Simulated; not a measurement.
**Single-point calculation, with input and output: CH3F**

The run: single-point calculation of CH3F. Method and program: RKS wB97X-V/def2-TZVPP.

The geometry comes from this level: PBE0-D4/def2-TZVP.

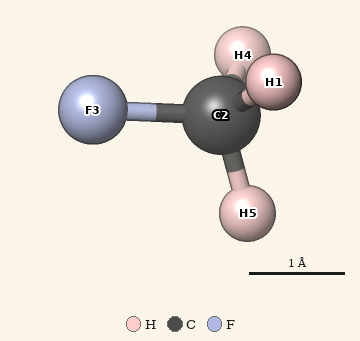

The structure as given in the input (ball-and-stick view, seen at a tilt; atoms are numbered from 1 in the order of the input).

Input
```yaml
crystal:
  periodic: [false, false, false]
  atoms:
    - {symbol: H, position_ang: [-0.077104, -1.849048, 0.077773]}
    - {symbol: C, position_ang: [-0.449323, -2.029920, -0.933156]}
    - {symbol: F, position_ang: [-0.615069, -0.823421, -1.574350]}
    - {symbol: H, position_ang: [0.269550, -2.634865, -1.490392]}
    - {symbol: H, position_ang: [-1.411337, -2.545378, -0.887507]}
basis:
  gaussian: {orbitals: def2-TZVPP}
hamiltonian: {xc: {name: wB97X-V}}
```

Hardware: 8 threads of Arm Neoverse V1, 23 GiB of memory available, shared host.

Launched with:
```bash
dft run in.yaml --threads 8 --pin off --events-out ev --progress --plain --max-ram 19148MiB
```

Log
```
Functional definition: wB97X-V
  name "wB97X-V"
  cite "Mardirossian & Head-Gordon, Phys. Chem. Chem. Phys. 16, 9904 (2014) doi:10.1039/C3CP54374A"
  cite "Becke, J. Chem. Phys. 107, 8554 (1997) doi:10.1063/1.475007"
  cite "Vydrov & Van Voorhis, J. Chem. Phys. 133, 244103 (2010) doi:10.1063/1.3521275"
  parameter omega = 0.3/bohr
  parameter cx = 0.167
  parameter cx1 = 0.603
  parameter cx2 = 1.194
  parameter css0 = 0.556
  parameter css1 = -0.257
  parameter cos0 = 1.219
  parameter cos1 = -1.850
  parameter b = 6.0
  parameter c = 0.01
  exchange = spin_sum(e_x_unif_sr(omega)*poly(b97_u_x, 1 - cx, cx1, cx2)) + cx*exact_x_sr(omega) + exact_x_lr(omega)
  correlation = spin_sum(e_c_pw_same_spin*poly(b97_u_same, css0, css1))
      + integral(e_c_pw_opposite_spin*poly(b97_u_opposite, cos0, cos1)) + vv10(b, c)
513 factors; their error is unknown
129 factors; integrals over basis functions are off by at most 1.3e-5 eV
mean field evaluation 1: about -3801.9584 eV, gradient 2.4e1 eV
mean field evaluation 2: about -3802.4156 eV, gradient 2.0e1 eV
mean field evaluation 4: about -3802.9173 eV, gradient 9.0e-1 eV
mean field evaluation 8: about -3802.9223 eV, gradient 3.5e-1 eV
mean field -3802.92241200 eV, -139.7548209277 hartree, gradient 3.7e-5 eV, S^2 0.000000; 0 other end points of the search recorded, 0 dependent functions left out
reference -3802.92241075 eV, -139.7548208818 hartree; 9, 9 occupied and 95, 95 virtual orbitals, 513 factors
Total energy: -3802.92241075 eV, -139.7548208818 hartree
```

Results in brief

- outcome: converged
- total energy: −3802.9224 eV
- SCF solution under orbital rotations: stable
- wall time: 0.6 s (CPU time 3.6 s)
- peak memory: 0.55 GiB
